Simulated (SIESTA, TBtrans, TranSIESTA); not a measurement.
# Green-function transport: point contact of two Ag(111) tips, apexes (Ag and Ag) 2.93 Å apart as built, 3 x 3 cell (relaxed at zero bias, lead layers held), part 3 of 3

The experiment to be met: in break junctions of the monovalent metals, Ag among them, the last plateau before tunnelling lies close to 1 G0 and is taken as a one-atom contact (Quantum properties of atomic-sized conductors (review, 2002), arXiv cond-mat/0208239). A study of how the conductance of point contact of two Ag(111) tips, apexes (Ag and Ag) 2.93 Å apart as built, 3 x 3 cell (relaxed at zero bias, lead layers held) changes with the level of theory. The current runs along the third cell vector; the first and last atoms are layers of the leads.

SIESTA 5.4.2, TBtrans 5.4.2 and TranSIESTA 5.4.2; PBE, numerical atomic orbitals (SZP), PseudoDojo norm-conserving files converted to PSML; other levels are named step by step (the session's first sound run).

So far, transmission at the Fermi level: step 5 (T(E) at 0 V, case PBE, SZP, periodic) 0.838; step 7 (case basis SZ) 0.782. Also open channels of the lead: step 5 7.69.

## (9) Transmission at zero bias, case basis DZP

This step: PBE, numerical atomic orbitals (DZP), PseudoDojo norm-conserving files converted to PSML; Hamiltonian of the periodic cell between leads' self-energies (TBtrans 5.4.2).

TBT.fdf reads:

```
TS.Voltage 0 eV
TBT.HS DEV.TSHS
%block TBT.k
  4 0 0 0.0
  0 4 0 0.0
  0 0 1 0.0
%endblock TBT.k
%block TBT.Contour.line
  from -1.02 eV to 1.02 eV
  delta 0.04 eV
  method mid-rule
%endblock TBT.Contour.line
TBT.T.Bulk true
TBT.DOS.Gf true
TBT.T.Eig 5
TBT.Elecs.Eta 0.0001 eV
%include DEV.fdf
```

Launch:

```bash
> OMP_NUM_THREADS=1 mpirun -n 8 tbtrans TBT.fdf > dzp.tbt0.out
```

What it wrote:

```text
[set-up: chosen lines alone; mixer, timer, moment and ruler lines and repeats of a warning are left out throughout]
                           *  WELCOME TO TBtrans  *
reinit: Reading from file TBT.fdf
reinit: System Label: DEV
tbt: Number of transport k-points = 10
tbt: Electronic temperature (reference)             =  300.0000 K
tbt: No applied bias
tbt:           >> Electrodes <<
tbt: >> Left
tbt:   Chemical shift                               =    0.000000 eV
tbt:   Electronic temperature                       =  300.000000 K
[...]
tbt:   Electronic temperature                       =  300.000000 K
tbt:   Electrode self-energy imaginary Eta          =  0.1000E-03 eV
ts:              >> TBtrans contour <<
 Left principal cell is perfect!
 Right principal cell is perfect!
Region (17): [A]-device
  [ 28 -- 44 ]
  [ 1 -- 27 ]
  [ 28 -- 31 ]
  [ 45 -- 71 ]
  [ 32 -- 44 ]
Region (3): [TRI] device region
tbt: [memory] sum of electrode and sparse: 56.572 MB
tbt: Estimated file size of DEV.TBT.nc: 2.653 MB
[...]
Currents (ensure entire Fermi function window):
Left -> Right, V [V] / I [A]:  0.00000     V /  0.00000     A
Left -> Right, V [V] / P [W]:  0.00000     V /  0.00000     W
```

It took 25 min on 8 MPI ranks of Arm Neoverse N1, shared host; peak memory 1.3 GiB.

One spin. Table of transmission by energy, zero at the Fermi level:

| energy (eV) | transmission |
| --- | --- |
| -1.000 | 0.421 |
| -0.920 | 0.462 |
| -0.800 | 0.526 |
| -0.720 | 0.569 |
| -0.600 | 0.635 |
| -0.520 | 0.684 |
| -0.400 | 0.758 |
| -0.320 | 0.796 |
| -0.200 | 0.792 |
| -0.120 | 0.877 |
| 0.000 | 0.853 |
| 0.120 | 0.878 |
| 0.200 | 0.892 |
| 0.240 | 0.895 |
| 0.320 | 0.679 |
| 0.400 | 0.641 |
| 0.480 | 0.645 |
| 0.600 | 0.668 |
| 0.720 | 0.699 |
| 0.800 | 0.724 |
| 0.880 | 0.750 |
| 1.000 | 0.791 |

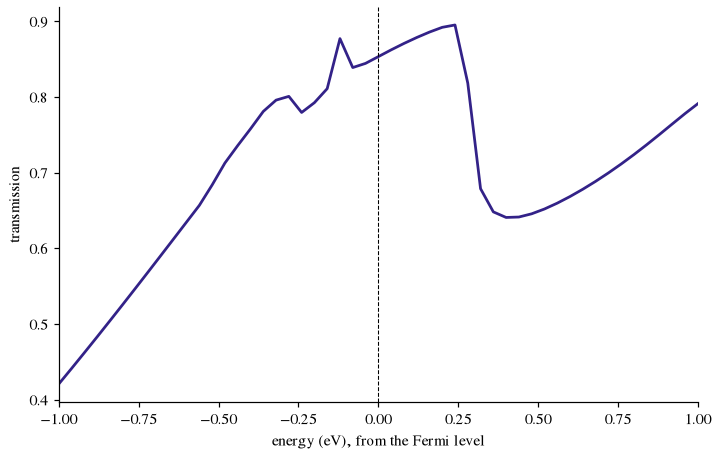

Transmission, plotted against energy.

The conductance is 0.854 G0, 1.3 % over that of the case PBE, SZP, periodic. At the Fermi level one eigenchannel carries it, with T = 0.85 (means over the transverse mesh).

## (10) The junction at zero bias, case functional LDA

This step: LDA, numerical atomic orbitals (SZP), PseudoDojo norm-conserving files converted to PSML; periodic run of the junction (SIESTA 5.4.2).

Changed here: functional LDA. The functional moves the levels of the channel against the Fermi level. The electrode was run again at this level first.

DEV.fdf reads:

```
SystemLabel DEV
NumberOfAtoms 71
NumberOfSpecies 1
%block ChemicalSpeciesLabel
  1 47 Ag
%endblock ChemicalSpeciesLabel
LatticeConstant 1.0 Ang
%block LatticeVectors
  8.803479 0.000000 0.000000
  4.401740 7.624037 0.000000
  0.000000 0.000000 26.650436
%endblock LatticeVectors
AtomicCoordinatesFormat Ang
%block AtomicCoordinatesAndAtomicSpecies
  0.000000 0.000000 1.198002 1
  1.467247 2.541346 1.198002 1
  2.934493 5.082691 1.198002 1
  2.934493 0.000000 1.198002 1
  4.401740 2.541346 1.198002 1
  5.868986 5.082691 1.198002 1
  5.868986 0.000000 1.198002 1
  7.336233 2.541346 1.198002 1
  8.803479 5.082691 1.198002 1
  1.467247 0.847115 3.594005 1
  2.934493 3.388461 3.594005 1
  4.401740 5.929806 3.594005 1
  4.401740 0.847115 3.594005 1
  5.868986 3.388461 3.594005 1
  7.336233 5.929806 3.594005 1
  7.336233 0.847115 3.594005 1
  8.803479 3.388461 3.594005 1
  10.270726 5.929806 3.594005 1
  2.934493 1.694230 5.990009 1
  4.401740 4.235576 5.990009 1
  5.868986 6.776922 5.990009 1
  5.868986 1.694230 5.990009 1
  7.336233 4.235576 5.990009 1
  8.803479 6.776922 5.990009 1
  8.803479 1.694230 5.990009 1
  10.270726 4.235576 5.990009 1
  11.737973 6.776922 5.990009 1
  4.468907 2.580124 8.204099 1
  7.268865 2.580839 8.204599 1
  5.869507 5.004601 8.204599 1
  5.869052 3.388498 10.486435 1
  5.866764 3.387178 13.755552 1
  4.467588 2.579364 16.045371 1
  7.261812 2.579331 16.045026 1
  5.864672 4.999250 16.045025 1
  2.934493 1.694230 18.264423 1
  4.401740 4.235576 18.264423 1
  5.868986 6.776922 18.264423 1
  5.868986 1.694230 18.264423 1
  7.336233 4.235576 18.264423 1
  8.803479 6.776922 18.264423 1
  8.803479 1.694230 18.264423 1
  10.270726 4.235576 18.264423 1
  11.737973 6.776922 18.264423 1
  0.000000 0.000000 20.660427 1
  1.467247 2.541346 20.660427 1
  2.934493 5.082691 20.660427 1
  2.934493 0.000000 20.660427 1
  4.401740 2.541346 20.660427 1
  5.868986 5.082691 20.660427 1
  5.868986 0.000000 20.660427 1
  7.336233 2.541346 20.660427 1
  8.803479 5.082691 20.660427 1
  1.467247 0.847115 23.056430 1
  2.934493 3.388461 23.056430 1
  4.401740 5.929806 23.056430 1
  4.401740 0.847115 23.056430 1
  5.868986 3.388461 23.056430 1
  7.336233 5.929806 23.056430 1
  7.336233 0.847115 23.056430 1
  8.803479 3.388461 23.056430 1
  10.270726 5.929806 23.056430 1
  2.934493 1.694230 25.452434 1
  4.401740 4.235576 25.452434 1
  5.868986 6.776922 25.452434 1
  5.868986 1.694230 25.452434 1
  7.336233 4.235576 25.452434 1
  8.803479 6.776922 25.452434 1
  8.803479 1.694230 25.452434 1
  10.270726 4.235576 25.452434 1
  11.737973 6.776922 25.452434 1
%endblock AtomicCoordinatesAndAtomicSpecies
XC.Functional LDA
XC.Authors PW92
PAO.BasisSize SZP
PAO.EnergyShift 0.01 Ry
PAO.SplitNorm 0.15
Mesh.Cutoff 300 Ry
ElectronicTemperature 300 K
Spin non-polarized
MaxSCFIterations 200
SCF.MustConverge true
SCF.DM.Tolerance 0.0001
SCF.H.Tolerance 0.001 eV
SCF.Mixer.Method Pulay
SCF.Mixer.Weight 0.05
SCF.Mixer.History 10
WriteMullikenPop 1
%block kgrid.MonkhorstPack
  4 0 0 0.0
  0 4 0 0.0
  0 0 2 0.0
%endblock kgrid.MonkhorstPack
%block TS.Elecs
  Left
  Right
%endblock TS.Elecs
%block TS.Elec.Left
  HS ELEC.TSHS
  chemical-potential Left
  semi-inf-direction -A3
  electrode-position 1
  bulk false
  Eta 0.0001 eV
  Out-of-core true
  tbt.Out-of-core false
%endblock TS.Elec.Left
%block TS.Elec.Right
  HS ELEC.TSHS
  chemical-potential Right
  semi-inf-direction +A3
  electrode-position end -1
  bulk false
  Eta 0.0001 eV
  Out-of-core true
  tbt.Out-of-core false
%endblock TS.Elec.Right
%block TS.ChemPots
  Left
  Right
%endblock TS.ChemPots
%block TS.ChemPot.Left
  mu V/2
  contour.eq
    begin
      C-Left
      T-Left
    end
%endblock TS.ChemPot.Left
%block TS.Contour.C-Left
  part circle
  from -110.0 eV + V/2 to -10 kT + V/2
  points 40
  method g-legendre
%endblock TS.Contour.C-Left
%block TS.Contour.T-Left
  part tail
  from prev to inf
  points 10
  method g-fermi
%endblock TS.Contour.T-Left
%block TS.ChemPot.Right
  mu -V/2
  contour.eq
    begin
      C-Right
      T-Right
    end
%endblock TS.ChemPot.Right
%block TS.Contour.C-Right
  part circle
  from -110.0 eV - V/2 to -10 kT - V/2
  points 40
  method g-legendre
%endblock TS.Contour.C-Right
%block TS.Contour.T-Right
  part tail
  from prev to inf
  points 10
  method g-fermi
%endblock TS.Contour.T-Right
TS.Elecs.Neglect.Principal true
TS.Contours.Eq.Pole 2.5 eV
%block TS.Contours.nEq
  neq
%endblock TS.Contours.nEq
%block TS.Contour.nEq.neq
  part line
  from -|V|/2 - 5 kT to |V|/2 + 5 kT
  delta 0.02 eV
  method mid-rule
%endblock TS.Contour.nEq.neq
SaveElectrostaticPotential true
DM.UseSaveDM true
SolutionMethod diagon
TS.HS.Save true
```

Launch:

```bash
> OMP_NUM_THREADS=1 mpirun -n 8 siesta DEV.fdf > lda.scf0.out
```

What it wrote:

```text
[...]
initatomlists: Number of atoms, orbitals, and projectors:     71   923  1278
siesta: k-grid: Number of k-points = 23
Attempting to read DM from file... Failed...
InitMesh: MESH = 80 x 80 x 288 = 1843200
[...]
iscf     Eharris(eV)        E_KS(eV)     FreeEng(eV)     dDmax    Ef(eV) dHmax(eV)
[...]
scf:   19  -299310.131078  -299310.131066  -299310.179753  0.000054 -2.952300  0.004801
   scf:   20  -299310.131063  -299310.131065  -299310.179763  0.000104 -2.952696  0.001791
   scf:   21  -299310.131067  -299310.131066  -299310.179764  0.000016 -2.952753  0.001313
   scf:   22  -299310.131087  -299310.131077  -299310.179767  0.000022 -2.952942  0.000726
[...]
SCF Convergence by DM+H criterion
max |DM_out - DM_in|         :     0.0000223656
max |H_out - H_in|      (eV) :     0.0007261102
SCF cycle converged after 22 iterations
siesta:         Total = -299310.131077
siesta:         Fermi =      -2.952942
dhscf: Vacuum level (max, mean) =    1.172987    0.945159 eV
Job completed
```

It took 11 min on 8 MPI ranks; peak memory 1.9 GiB.

The largest force on an atom between the electrode layers is 0.89 eV/Å; atoms there that the relaxation held count too.

## (11) Transmission at zero bias, case functional LDA

This step: LDA, numerical atomic orbitals (SZP), PseudoDojo norm-conserving files converted to PSML; Hamiltonian of the periodic cell between leads' self-energies (TBtrans 5.4.2).

TBT.fdf is that of step 9.

Launch:

```bash
> OMP_NUM_THREADS=1 mpirun -n 8 tbtrans TBT.fdf > lda.tbt0.out
```

What it wrote:

```text
[set-up: chosen lines alone; mixer, timer, moment and ruler lines and repeats of a warning are left out throughout]
                           *  WELCOME TO TBtrans  *
reinit: Reading from file TBT.fdf
reinit: System Label: DEV
tbt: Number of transport k-points = 10
tbt: Electronic temperature (reference)             =  300.0000 K
tbt: No applied bias
tbt:           >> Electrodes <<
tbt: >> Left
tbt:   Chemical shift                               =    0.000000 eV
tbt:   Electronic temperature                       =  300.000000 K
[...]
tbt:   Electronic temperature                       =  300.000000 K
tbt:   Electrode self-energy imaginary Eta          =  0.1000E-03 eV
ts:              >> TBtrans contour <<
 Left principal cell is perfect!
 Right principal cell is perfect!
Region (17): [A]-device
  [ 28 -- 44 ]
  [ 1 -- 27 ]
  [ 28 -- 31 ]
  [ 45 -- 71 ]
  [ 32 -- 44 ]
Region (2): [TRI] device region
tbt: [memory] sum of electrode and sparse: 29.212 MB
tbt: Estimated file size of DEV.TBT.nc: 1.822 MB
[...]
Currents (ensure entire Fermi function window):
Left -> Right, V [V] / I [A]:  0.00000     V /  0.00000     A
Left -> Right, V [V] / P [W]:  0.00000     V /  0.00000     W
```

Run time: 8.4 min. Hardware: 8 MPI ranks; peak memory 0.8 GiB.

One spin. Table of transmission by energy, zero at the Fermi level:

| energy (eV) | transmission |
| --- | --- |
| -1.000 | 0.374 |
| -0.880 | 0.436 |
| -0.760 | 0.500 |
| -0.640 | 0.566 |
| -0.520 | 0.640 |
| -0.400 | 0.720 |
| -0.280 | 0.785 |
| -0.160 | 0.782 |
| -0.040 | 0.825 |
| 0.000 | 0.833 |
| 0.040 | 0.843 |
| 0.160 | 0.871 |
| 0.280 | 0.896 |
| 0.400 | 0.647 |
| 0.520 | 0.652 |
| 0.640 | 0.681 |
| 0.760 | 0.719 |
| 0.880 | 0.765 |
| 1.000 | 0.815 |

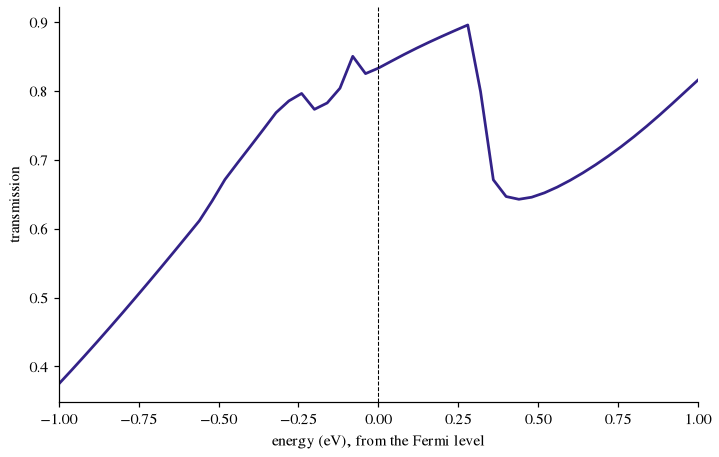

Transmission, plotted against energy.

The conductance is 0.836 G0, 0.81 % under that of the case PBE, SZP, periodic. At the Fermi level one eigenchannel carries it, with T = 0.83 (means over the transverse mesh).

## (12) Transmission at zero bias, case transverse k mesh 1×1

This step: PBE, numerical atomic orbitals (SZP), PseudoDojo norm-conserving files converted to PSML; Hamiltonian of the periodic cell between leads' self-energies (TBtrans 5.4.2).

Changed here: transverse k mesh 1×1. Tunnelling and scattering vary across the zone, so the transverse mesh is tested.

TBT.fdf, as its differences from that of step 11:

```diff
@@ -3,4 +3,4 @@
 %block TBT.k
-  4 0 0 0.0
-  0 4 0 0.0
+  1 0 0 0.0
+  0 1 0 0.0
   0 0 1 0.0
```

Launch:

```bash
> OMP_NUM_THREADS=1 mpirun -n 8 tbtrans TBT.fdf > gamma.tbt0.out
```

What it wrote:

```text
[set-up: chosen lines alone; mixer, timer, moment and ruler lines and repeats of a warning are left out throughout]
                           *  WELCOME TO TBtrans  *
reinit: Reading from file TBT.fdf
reinit: System Label: DEV
tbt: Number of transport k-points = 1
tbt: Electronic temperature (reference)             =  300.0000 K
tbt: No applied bias
tbt:           >> Electrodes <<
tbt: >> Left
tbt:   Chemical shift                               =    0.000000 eV
tbt:   Electronic temperature                       =  300.000000 K
[...]
tbt:   Electronic temperature                       =  300.000000 K
tbt:   Electrode self-energy imaginary Eta          =  0.1000E-03 eV
ts:              >> TBtrans contour <<
 Left principal cell is perfect!
 Right principal cell is perfect!
Region (17): [A]-device
  [ 28 -- 44 ]
  [ 1 -- 27 ]
  [ 28 -- 31 ]
  [ 45 -- 71 ]
  [ 32 -- 44 ]
Region (2): [TRI] device region
tbt: [memory] sum of electrode and sparse: 30.678 MB
tbt: Estimated file size of DEV.TBT.nc: 195.734 kB
[...]
Currents (ensure entire Fermi function window):
Left -> Right, V [V] / I [A]:  0.00000     V /  0.00000     A
Left -> Right, V [V] / P [W]:  0.00000     V /  0.00000     W
```

It took 51 s on 8 MPI ranks; peak memory 0.81 GiB.

One spin. The transmission by energy, zero at the Fermi level:

| energy (eV) | transmission |
| --- | --- |
| -1.000 | 0.464 |
| -0.880 | 0.565 |
| -0.760 | 0.675 |
| -0.640 | 0.789 |
| -0.520 | 0.898 |
| -0.400 | 0.984 |
| -0.360 | 0.999 |
| -0.280 | 0.970 |
| -0.160 | 0.0859 |
| -0.080 | 0.980 |
| -0.040 | 0.182 |
| 0.000 | 0.0879 |
| 0.040 | 0.0714 |
| 0.160 | 0.0763 |
| 0.280 | 0.0987 |
| 0.400 | 0.131 |
| 0.520 | 0.174 |
| 0.640 | 0.234 |
| 0.760 | 0.318 |
| 0.880 | 0.435 |
| 1.000 | 0.591 |

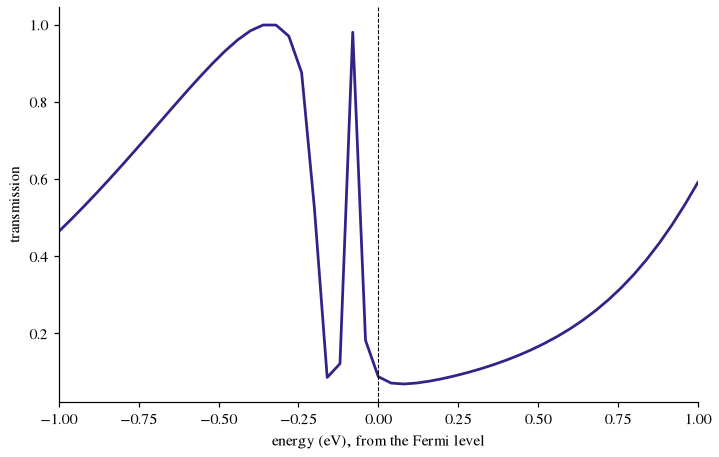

Transmission, plotted against energy.

The conductance is 0.150 G0, 0.18 times that of the case PBE, SZP, periodic. That is a thermal mean; T at the Fermi level itself gives 0.0879 G0.

## (13) Self-consistent junction, 0 V

This step: PBE, numerical atomic orbitals (SZP), PseudoDojo norm-conserving files converted to PSML; open system by non-equilibrium Green functions (TranSIESTA 5.4.2).

Changed here: open boundaries. A periodic run needs no contour and no self-energies in its cycle; at zero bias it agrees with the open one where the leads screen well.

DEV.fdf, as its differences from that of step 10:

```diff
@@ -86,4 +86,4 @@
 %endblock AtomicCoordinatesAndAtomicSpecies
-XC.Functional LDA
-XC.Authors PW92
+XC.Functional GGA
+XC.Authors PBE
 PAO.BasisSize SZP
@@ -96,4 +96,6 @@
 SCF.MustConverge true
-SCF.DM.Tolerance 0.0001
-SCF.H.Tolerance 0.001 eV
+SCF.DM.Tolerance 0.002
+SCF.H.Tolerance 0.03 eV
+TS.SCF.DM.Tolerance 0.0001
+TS.SCF.H.Tolerance 2.205e-04 Ry
 SCF.Mixer.Method Pulay
@@ -188,3 +190,5 @@
 DM.UseSaveDM true
-SolutionMethod diagon
-TS.HS.Save true
+SolutionMethod transiesta
+TS.Voltage 0 eV
+TS.SCF.dQ.Converge false
+TS.Contours.nEq.Eta 0.005 eV
```

Launch:

```bash
> OMP_NUM_THREADS=1 mpirun -n 8 siesta DEV.fdf > open.scf0.out
```

What it wrote:

```text
[...]
initatomlists: Number of atoms, orbitals, and projectors:     71   923  1278
siesta: k-grid: Number of k-points = 23
ts: Voltage                                         =    0.0000 Volts
Attempting to read DM, EDM from TSDE file... Failed...
Attempting to read DM from file... Failed...
InitMesh: MESH = 80 x 80 x 288 = 1843200
[...]
iscf     Eharris(eV)        E_KS(eV)     FreeEng(eV)     dDmax    Ef(eV) dHmax(eV)
[...]
ts-scf:  147  -299326.549222  -299326.461065  -299326.461065  0.000325 -3.294526  0.000217
ts-q:   313.353   505.537     1.412   505.367     3.208 -0.166E+02
ts-scf:  148  -299326.533004  -299326.501889  -299326.501889  0.000119 -3.294526  0.000356
ts-q:   313.356   505.540     1.412   505.370     3.208 -0.166E+02
ts-scf:  149  -299326.582791  -299326.547775  -299326.547775  0.000131 -3.294526  0.000142
ts-q:   313.356   505.540     1.412   505.370     3.208 -0.166E+02
ts-scf:  150  -299326.549023  -299326.548482  -299326.548482  0.000004 -3.294526  0.000170
[...]
SCF Convergence by DM+H criterion
max |DM_out - DM_in|         :     0.0000036151
max |H_out - H_in|      (eV) :     0.0001703301
     Q(TS) - Q(dev)          :   -16.6058525585
SCF cycle converged after 150 iterations
Total charge                  [Q]  :   1332.39415
Excess charge                [dQ]  : -1.66059E+01
siesta:         Total = -299310.970541
siesta:         Fermi =      -3.294526
dhscf: Vacuum level (max, mean) =    9.938657    8.941560 eV
Job completed
```

Wall time 72 min (8 MPI ranks); peak memory 2.2 GiB.

The run finished with changed settings (negf = true); it serves as a test.

The cycle met its tolerances with 17 electrons missing, so this case is not a sound solution and its transmission is not used. The charge balance is the check that shows it.

## (14) Levels compared

This step: transmission of one junction over levels of basis, functional and code, with cost (SIESTA post-processed).

The levels are set side by side. They share one geometry, unless a row names other leads, so they differ by the settings that each row names.

Times from shared hosts; unsound rungs are left out. Ladder, by row:

| level | program | T at E_F, sum over listed spins | conductance (G0) | r.m.s. of T(E) from the first row | core-minutes, all zero-bias steps |
| --- | --- | --- | --- | --- | --- |
| PBE, SZP, periodic | TBtrans | 0.8383 | 0.8428 | 0 | 162.7 |
| basis SZ | TBtrans | 0.7818 | 0.7817 | 0.1247 | 69.57 |
| basis DZP | TBtrans | 0.8531 | 0.8541 | 0.03282 | 442.7 |
| functional LDA | TBtrans | 0.8329 | 0.836 | 0.01013 | 167.9 |
| transverse k mesh 1×1 | TBtrans | 0.08795 | 0.1504 | 0.4584 | 106.7 |

1e-10 stands for smaller values and for energies where a level's lead has no channel. Transmission against energy, zero at the Fermi level:

| energy (eV) | PBE, SZP, periodic | basis SZ | basis DZP | functional LDA | transverse k mesh 1×1 |
| --- | --- | --- | --- | --- | --- |
| -1.0000 | 0.387 | 0.658 | 0.421 | 0.374 | 0.464 |
| -0.7600 | 0.512 | 0.700 | 0.547 | 0.500 | 0.675 |
| -0.5200 | 0.654 | 0.732 | 0.684 | 0.640 | 0.898 |
| -0.2400 | 0.806 | 0.763 | 0.779 | 0.796 | 0.876 |
| 0.0000 | 0.838 | 0.782 | 0.853 | 0.833 | 0.0879 |
| 0.2400 | 0.890 | 0.796 | 0.895 | 0.888 | 0.0902 |
| 0.2800 | 0.897 | 0.798 | 0.818 | 0.896 | 0.0987 |
| 0.4800 | 0.651 | 0.808 | 0.645 | 0.646 | 0.158 |
| 0.7600 | 0.718 | 0.823 | 0.711 | 0.719 | 0.318 |
| 1.0000 | 0.806 | 0.840 | 0.791 | 0.815 | 0.591 |

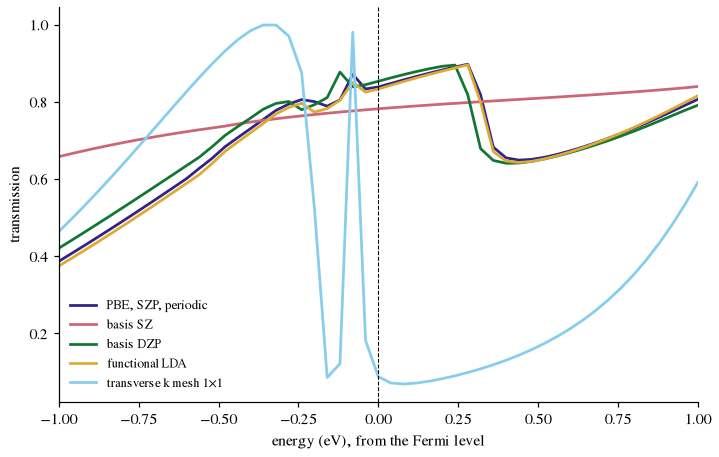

Transmission, plotted against energy.

## (15) Results

| Quantity | Value |
| --- | --- |
| conductance, PBE, SZP, periodic | 0.843 G₀ |
| conductance, basis SZ | 0.782 G₀ |
| conductance, basis DZP | 0.854 G₀ |
| conductance, functional LDA | 0.836 G₀ |
| conductance, transverse k mesh 1×1 | 0.150 G₀ |
| largest force component left on a free atom in the relaxation shown, at its settings | 0.0389 eV/Å |

With T(E) at one k-point, a test of sampling and no level, the conductance is 0.150 G0. The conductance is 0.854 G0 by basis DZP and spans 0.782 (basis SZ) to 0.854 G0 (basis DZP) over the 4 levels of the ladder counted here; side tests aren't counted. So the choice hardly matters here. Against the experiment, the case PBE, SZP, periodic gives 0.843 G0, which is lower; 0 of the 5 cases fall between 0.9 and 1.05 G0. A histogram averages over many geometries, of which this is one. Among rungs that give a conductance the cost spans 70 to 443 core-minutes on shared hosts, where costs within about 30 % count as alike and the number of cycles enters too; among the ladder's rungs the cheapest within 10 % of the conductance by PBE, SZP, periodic is basis SZ, a match at the Fermi level that need not hold over the whole curve. The lower face lies in the electrode layer itself, so the junction's own Hamiltonian is kept there and the leads enter by their self-energies alone. T(E) is not on one transverse mesh throughout (4×4 and 1×1), so differences between cases hold the meshes' errors too. After the relaxation the apexes stand 3.27 Å apart. Of the session's 19 records, 6 are not shown: repeated electrode runs and relaxations, cycles of the same form as earlier ones, some side tests of settings, or summaries that rest on unsound runs.

[Logs are printed without paths, hosts, clocks, repeated set-up lines and the standing remarks that a program may print on its own settings, such as how far it seeks lower states.]

[Hosts, paths, dates, database ids (printed as entryN), source tags and the programs' standing remarks are cut or masked in the printed files.]

[The hand estimate by Mott's formula is printed only where it lies within 25 % of the full integral.]
